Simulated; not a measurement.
# Ag: single-point calculation

- system: Ag (P1, 8 atoms in the cell)
- method: DFT r2SCAN, scalar-relativistic, plane waves, PAW, no spin polarisation

The structure derives from an entry of the Crystallography Open Database. It belongs to a series of runs on one base structure; here: the crystal above the cut slid by 0.4 of the vector 1 a1 + 0 a2 (2.905 Å). Figures and captions count atoms from 1; the log counts them from 0 in places.

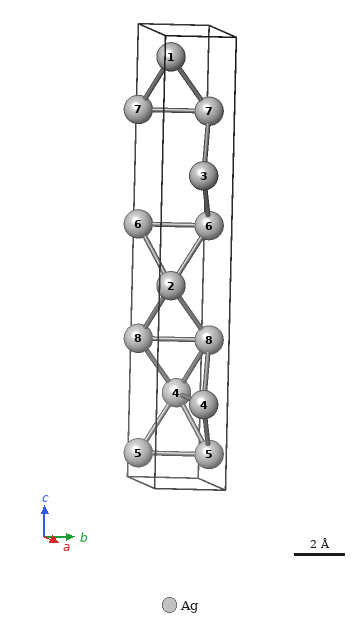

Fig. 1: The structure (ball-and-stick view of the cell of the calculation, set on other vectors, seen slightly off an axis; atoms are numbered from 1 in the order of the input). An atom can appear more than once, as a periodic image.

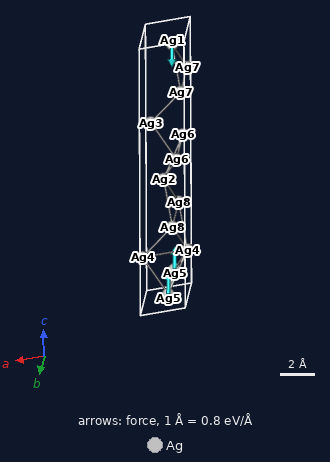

Fig. 2: Forces on the atoms as teal arrows (ball-and-stick view of the cell of the calculation, set on other vectors, seen at an oblique angle; atoms are numbered from 1 in the order of the input); the smallest are left out. The largest act on Ag1 (1.12 eV/Å); Ag5 (1.11 eV/Å). The geometry is not a stationary point of this energy.

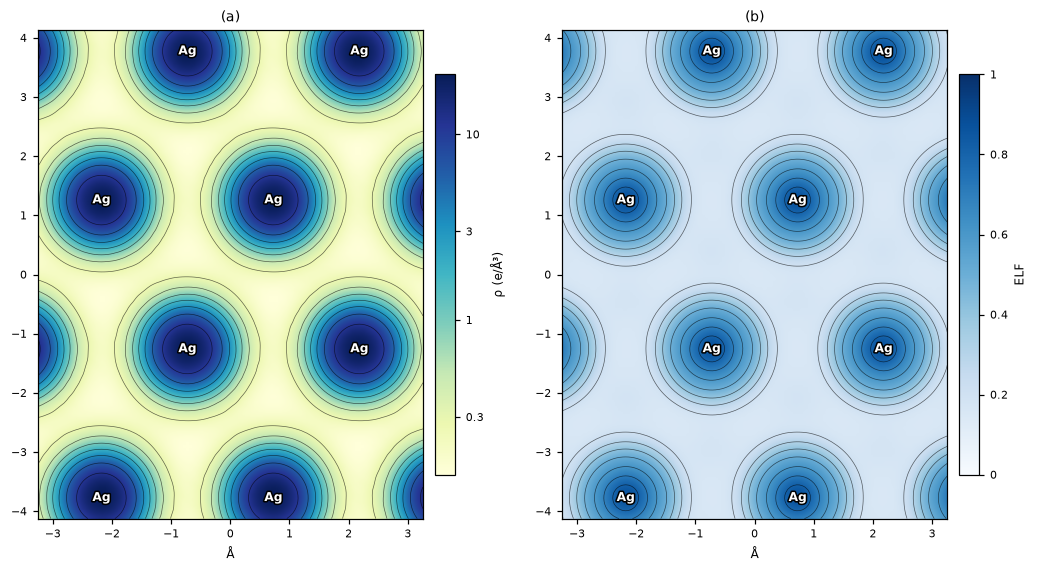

Fig. 3: (a) valence charge density (pseudo); (b) electron localisation function on the (001) plane of the conventional cell. The section cuts through Ag sites. Ag–Ag (2.91 Å): the density is about 0.21 e/Å³ at the midpoint; the ELF is about 0.15 at the midpoint (no localised pair between them). Away from the nuclei the density in this plane falls to 0.15 e/Å³ at its lowest. The strong features right at Ag lie inside the PAW spheres (semicore, d or f shells) and say nothing about bonding. In a PAW calculation such maps are meaningful between the atoms, not at the nuclei.

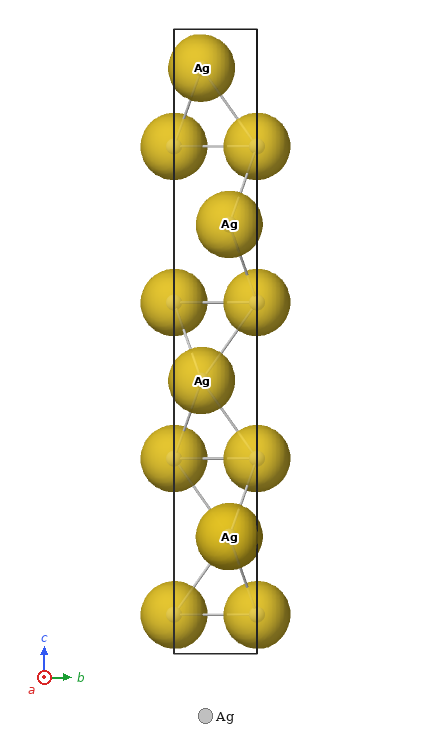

Fig. 4: Isosurface of the valence pseudo-density at 0.6 e/Å³ (yellow), seen along the a axis. Sticks mark near contacts. The outline is the cell set on symmetry axes. At this value the density breaks into separate islands; it holds about 85 % of the electrons treated as valence (semicore included). It is pinched off along the Ag–Ag (2.53 Å) and Ag–Ag (2.90 Å) contacts. On the grid the lowest density along these lines, outside the cores, is 0.4 e/Å³ (Ag–Ag, 2.53 Å) and 0.21 e/Å³ (Ag–Ag, 2.90 Å).

The input and output of the run follow.

**Input**
```yaml
crystal:
  lattice:
    - [-2.9052089956, 0.0, 0.0]
    - [-1.4526044978, -2.5159847935, 0.0]
    - [-1.1620835982, 0.0, 18.9339893801]
  atoms:
    - { symbol: Ag, position: [0.3083333333, 0.3333333333, 0.0625] }
    - { symbol: Ag, position: [0.1083333333, 0.3333333333, 0.5625] }
    - { symbol: Ag, position: [0.5416666667, 0.6666666667, 0.3125] }
    - { symbol: Ag, position: [0.3416666667, 0.6666666667, 0.8125] }
    - { symbol: Ag, position: [-0.375, 0.0, 0.9375] }
    - { symbol: Ag, position: [-0.175, 0.0, 0.4375] }
    - { symbol: Ag, position: [-0.075, 1.0, 0.1875] }
    - { symbol: Ag, position: [-0.275, 1.0, 0.6875] }
basis:
  ecutwfc: 500
kpoints:
  mp_grid: { grid: [18, 18, 3] }
hamiltonian:
  xc: r2scan
scf:
  occupations: { method: gaussian, width: 0.15 }
output:
  forces: true
  stress: true
  eigenvalues: true
  write_density: true
  write_potential: true
  elf: true
  volumetric_format: npy
```

Command:
```bash
dft run input.yaml --threads 2 --pin off --max-ram 5120MiB --backend cpu --events-out ev --progress --plain --runs-dir out
```

**The program's output**
```
Engine: dft, x86_64-unknown-linux-gnu
Pseudopotentials: kind: paw
Pseudopotential: Ag, paw, valence charge 19, recommended cutoff 500 eV (meta_gga), Ag.paw
Functional definition: r2SCAN
  parameter k0 = 0.174
  parameter k1 = 0.065
  parameter a1 = 4.9479
  exchange = r2scan_x(k0 = k0, k1 = k1, a1 = a1)
  correlation = r2scan_c
Crystal: 8 atoms, lattice volume = 138.397 Å³
Basis set: ecut = 500 eV, 3497 PW (Γ), exchange–correlation on 96×96×576 points (64 copies of the dense FFT grid, shifted against one another)
Bands: 92, of which v1, the nominal top of the filled ones, is band 76 counted from 1 (75 counted from 0)
Symmetry: 1 space group operations
Space group: P1 (ITA 1), of the structure as read, at distance tolerance 5.2e-5 Å
k-points: 488 of 972 (time reversal used)
Non-local potential: Ag, projectors of the file, l = 0: 3, l = 1: 2, l = 2: 2, l = 3: 1
PAW form: soft (Blöchl's): semilocal exchange-correlation on the pseudo side does not see the compensation charge
PAW frozen core: Ag, regenerated for the run's functional (the file was generated under x = pbe(κ = 0.804, μ = 0.2195149727645171), c = pbe(β = 0.06672455060314922))
PAW one-centre angular grid: Ag, 590 points (default); XC on 160 Gauss nodes
Initial density: superposition of atomic densities (neutral atoms: chi_scale 0, normalization atom), corrected by the library's trained network
Initial wavefunctions: pseudopotential atomic-orbital guess
Functional: x = r2scan, c = r2scan; τ floored in thin density (d = 2e-4 eV/Å³)
SCF iter   1: F=—  HF=-60831.369861 eV  |F-HF|=—  |Δ(HF+E_count)|=         —  Δρ=1.10e-2  dr2=1.57e-1  dr2_τ=4.84e-3  ethr=1.77e-3  ⟨swp⟩=5.0  Hψ=137240  notcnv=0  defer=2068
preconditioner: auto → Kerker (q_TF=auto, 2.771 Å⁻¹)  [metal: Δε(μ)=0.003 eV  Ē_g=11.891 eV  σ=0.150 eV  W_gap=0.01  n_scr=62 (ndim 8)  ℏωp=29.6 eV  f_vac=0.000  D(μ)=1.85/eV (n_scr^D=8)]
SCF iter   2: F=—  HF=-60831.342763 eV  |F-HF|=—  |Δ(HF+E_count)|=   2.71e-2  Δρ=5.49e-3  dr2=3.14e-2  dr2_τ=3.67e-3  ethr=1.04e-4  ⟨swp⟩=2.1  Hψ=72736  notcnv=0  defer=2188
SCF iter   3: F=—  HF=-60831.343543 eV  |F-HF|=—  |Δ(HF+E_count)|=   7.80e-4  Δρ=1.89e-3  dr2=5.39e-3  dr2_τ=1.50e-4  ethr=2.07e-5  ⟨swp⟩=1.0  Hψ=40266  notcnv=0  defer=2188
SCF iter   4: F=—  HF=-60831.343784 eV  |F-HF|=—  |Δ(HF+E_count)|=   2.42e-4  Δρ=4.76e-4  dr2=4.93e-4  dr2_τ=2.07e-5  ethr=3.55e-6  ⟨swp⟩=2.2  Hψ=59841  notcnv=0  defer=2188
SCF iter   5: F=—  HF=-60831.343983 eV  |F-HF|=—  |Δ(HF+E_count)|=   1.99e-4  Δρ=1.09e-4  dr2=1.01e-4  dr2_τ=1.30e-6  ethr=3.24e-7  ⟨swp⟩=2.0  Hψ=60275  notcnv=0  defer=2188
SCF iter   6: F=—  HF=-60831.343995 eV  |F-HF|=—  |Δ(HF+E_count)|=   1.21e-5  Δρ=5.75e-5  dr2=1.76e-5  dr2_τ=3.38e-7  ethr=6.67e-8  ⟨swp⟩=2.0  Hψ=60874  notcnv=0  defer=2188
SCF iter   7: F=—  HF=-60831.344013 eV  |F-HF|=—  |Δ(HF+E_count)|=   1.84e-5  Δρ=2.85e-5  dr2=2.17e-6  dr2_τ=8.25e-8  ethr=1.16e-8  ⟨swp⟩=2.1  Hψ=62114  notcnv=0  defer=2188
SCF iter   8: F=—  HF=-60831.344015 eV  |F-HF|=—  |Δ(HF+E_count)|=   1.97e-6  Δρ=1.13e-5  dr2=5.69e-7  dr2_τ=5.41e-9  ethr=1.43e-9  ⟨swp⟩=2.0  Hψ=61808  notcnv=0  defer=2188
SCF iter   9: F=-60831.344016 eV  HF=-60831.344016 eV  |F-HF|=7.75e-9  |Δ(HF+E_count)|=   1.18e-7  Δρ=4.01e-6  dr2=3.84e-8  dr2_τ=7.05e-10  ethr=6.58e-11  ⟨swp⟩=11.6  Hψ=331301  notcnv=0
SCF 1 converged in 9 iterations: F = -60831.344016 eV  dr2 = 3.84e-8
  greatest PAW one-centre occupation: 1.001 electrons in one spin orbital (limit 2), on the Ag atom at site 4 (counted from 0), in its partial waves of l = 1
SCF converged after 9 iterations
Free energy (F): -60831.344016 eV
Harris-Foulkes:  -60831.344016 eV  (|F-HF|=7.75e-9)
Internal energy: -60831.323059 eV  (E = F + TS)
E sigma→0 (E₀):  -60831.333537 eV
Entropy (-TS):   -0.020956 eV (-2.620 meV/atom)
Fermi energy:    17.052213 eV
--- Per-component energies (eV) ---
  E_band       = -2078.520902
  E_kinetic    = 4225.506491
  E_local      = -17801.958071  (includes V_loc(G=0)·N_el)
  E_nonlocal   = 650.186740
  E_hartree    = 8109.354078
  E_xc         = -1427.838490
  E_vxc        = -2103.614137  (∫ρ·V_xc dr)
  E_paw        = -31379.259583  (= ΣΔE_a)
  E_vpaw       = -3418.785551  (= ΣTr[D̂ρ^β])
  E_aug_tail   = 0.000490  (compensation charges beyond the density's cutoff)
  E_vtau       = 151.449422  (kinetic-family band-sum trace: ∫τ·v_τ [+ j·A + Jᵃ·Aᵃ] dr)
  E_ewald      = -23203.240228
  E_core_change = -4.074486  (= ΣΔE_core)
  E_smearing   = -0.020956  (= −TS)
  E_closure    = -0.000000  (closes the sum)
  Σ components = -60831.344016   (vs F -60831.344016, Δ=0.00e0)
--- Forces (eV/Å), atoms counted from 1 ---
  atom   1  Ag     0.16843872    -0.51722138     0.98386292
  atom   2  Ag     0.00043887     0.00119516    -0.00145551
  atom   3  Ag    -0.00174578    -0.00246131     0.00186204
  atom   4  Ag     0.00215843     0.00062492    -0.02302854
  atom   5  Ag    -0.17422455     0.51205300    -0.96601076
  atom   6  Ag     0.00071911     0.00102128     0.00184376
  atom   7  Ag     0.00406823     0.00345384     0.00608798
  atom   8  Ag     0.00014795     0.00133535    -0.00316320
  max |Σ_I F_I| component: 1.33e-6 eV/Å
--- Stress (GPa, compression-positive) ---
       -0.431539      -0.241562       0.440633
       -0.241562       0.184003      -1.391089
        0.440633      -1.391089       2.917651
  P = ⅓ Tr σ = 0.8900 GPa (8.900 kbar)
--- Band table (eV; the first three rows and the last of 488) ---
  k-point 0: bands = ["-77.6306", "-77.6112", "-77.6089", "-77.6064", "-77.6029", "-77.5960", "-77.5944", "-77.5919", "-40.3810", "-40.2932", "-40.2791", "-40.2350", "-40.2211", "-40.1735", "-40.1701", "-40.1683", "-40.1644", "-40.1641", "-40.1613", "-40.1603", "-40.1600", "-40.1574", "-40.1572", "-40.1532", "-40.1499", "-40.1462", "-40.1458", "-40.1430", "-40.1417", "-40.1401", "-40.1399", "-40.1382", "9.1954", "9.6725", "9.6889", "10.4044", "10.4252", "10.5020", "10.5068", "10.5851", "11.3498", "11.8426", "11.9061", "11.9091", "11.9208", "11.9304", "11.9405", "11.9440", "11.9543", "11.9791", "12.0116", "12.0567", "12.0764", "12.0946", "12.1085", "12.1194", "12.1279", "12.1460", "12.1761", "12.2524", "12.3623", "12.7507", "12.7765", "12.7932", "12.8869", "12.9413", "12.9889", "13.0183", "13.1113", "13.2771", "13.3536", "13.3811", "13.4961", "13.5358", "13.6388", "13.6447", "13.6712", "14.5810", "14.6161", "16.7825", "20.7188", "23.7005", "23.7379", "28.4821", "28.5193", "32.6493", "32.7916", "33.0013", "33.0963", "33.1334", "33.4452", "33.7595"]
  k-point 1: bands = ["-77.6306", "-77.6113", "-77.6086", "-77.6068", "-77.6027", "-77.5962", "-77.5942", "-77.5919", "-40.3810", "-40.2959", "-40.2719", "-40.2479", "-40.2065", "-40.1855", "-40.1684", "-40.1676", "-40.1647", "-40.1637", "-40.1622", "-40.1614", "-40.1595", "-40.1558", "-40.1540", "-40.1512", "-40.1502", "-40.1456", "-40.1449", "-40.1434", "-40.1426", "-40.1405", "-40.1399", "-40.1396", "9.2519", "9.4184", "10.0046", "10.3094", "10.4011", "10.4606", "10.5121", "10.6148", "11.3386", "11.8517", "11.9033", "11.9060", "11.9146", "11.9276", "11.9349", "11.9415", "11.9598", "11.9663", "11.9928", "12.0115", "12.0597", "12.0677", "12.0983", "12.1105", "12.1263", "12.1408", "12.1698", "12.1939", "12.7270", "12.7680", "12.8052", "12.8406", "12.9074", "12.9270", "12.9785", "13.0650", "13.1005", "13.2829", "13.3123", "13.4315", "13.4712", "13.5613", "13.5711", "13.6528", "13.6816", "13.7530", "15.5396", "16.3883", "21.2028", "22.3233", "25.2521", "26.8608", "30.1185", "31.6161", "32.9258", "33.0385", "33.1044", "33.1887", "33.6039", "33.7949"]
  k-point 2: bands = ["-77.6302", "-77.6109", "-77.6085", "-77.6060", "-77.6026", "-77.5957", "-77.5942", "-77.5917", "-40.3804", "-40.2920", "-40.2781", "-40.2353", "-40.2213", "-40.1755", "-40.1733", "-40.1696", "-40.1673", "-40.1656", "-40.1646", "-40.1631", "-40.1612", "-40.1592", "-40.1584", "-40.1551", "-40.1510", "-40.1484", "-40.1470", "-40.1451", "-40.1432", "-40.1426", "-40.1408", "-40.1389", "9.2830", "9.7555", "9.7721", "10.4548", "10.4816", "10.5670", "10.5762", "10.6534", "11.3483", "11.8034", "11.8688", "11.8810", "11.9061", "11.9563", "11.9688", "11.9713", "11.9750", "11.9866", "12.0025", "12.0375", "12.0554", "12.0789", "12.1194", "12.1340", "12.1368", "12.1635", "12.1684", "12.2451", "12.3403", "12.7194", "12.7434", "12.7680", "12.8642", "12.9307", "12.9913", "13.0141", "13.2037", "13.2660", "13.3105", "13.3588", "13.3952", "13.4256", "13.5240", "13.6417", "13.6508", "14.8555", "14.9127", "17.0347", "20.7373", "23.7584", "23.7947", "28.5464", "28.5856", "32.6581", "32.7386", "32.9343", "33.0244", "33.0474", "33.3025", "33.6087"]
  k-point 487: bands = ["-77.6188", "-77.5988", "-77.5944", "-77.5931", "-77.5918", "-77.5877", "-77.5852", "-77.5847", "-40.3641", "-40.2995", "-40.2954", "-40.2926", "-40.2883", "-40.2785", "-40.2748", "-40.2690", "-40.2671", "-40.2187", "-40.2098", "-40.2033", "-40.2021", "-40.1994", "-40.1961", "-40.1915", "-40.1886", "-40.1837", "-40.1816", "-40.1740", "-40.1727", "-40.1692", "-40.1646", "-40.1549", "10.3347", "10.3881", "10.4171", "10.4512", "10.4868", "10.5453", "10.6777", "10.6909", "10.7823", "10.8641", "10.9396", "11.1044", "11.4228", "11.6166", "11.6928", "11.8868", "11.9646", "11.9827", "12.1802", "12.3741", "12.6356", "12.6696", "12.7847", "12.9427", "13.1138", "13.2199", "13.3506", "13.5125", "13.6181", "13.6653", "13.7353", "13.7413", "13.7552", "13.7615", "13.7962", "13.8315", "13.8593", "13.8664", "13.8706", "14.0223", "16.8614", "17.0996", "17.5178", "17.8056", "18.2308", "18.4301", "18.5998", "19.5256", "20.2621", "21.6132", "21.6746", "22.1082", "23.0474", "24.1409", "24.2300", "24.9881", "26.4568", "27.3498", "27.6114", "28.1982"]
```

**Summary**

```json
{"quantity": "outcome", "value": "converged"}
{"quantity": "space group (tolerance 0.01 Å)", "value": "P1 (1)"}
{"quantity": "electrons treated", "value": "152"}
{"quantity": "free energy", "value": "−60831.3440 eV"}
{"quantity": "Fermi energy", "value": "17.052 eV"}
{"quantity": "gap on the k-point mesh", "value": "none (metallic)"}
{"quantity": "pressure", "value": "0.89 GPa"}
{"quantity": "largest force (length of the vector)", "value": "1.124 eV/Å"}
{"quantity": "hardware", "value": "2 threads of AMD EPYC (Zen 5), 32 GiB of memory available, shared host"}
{"quantity": "wall time", "value": "3.5 min (CPU time 6.9 min)"}
{"quantity": "peak memory", "value": "4.6 GiB"}
```
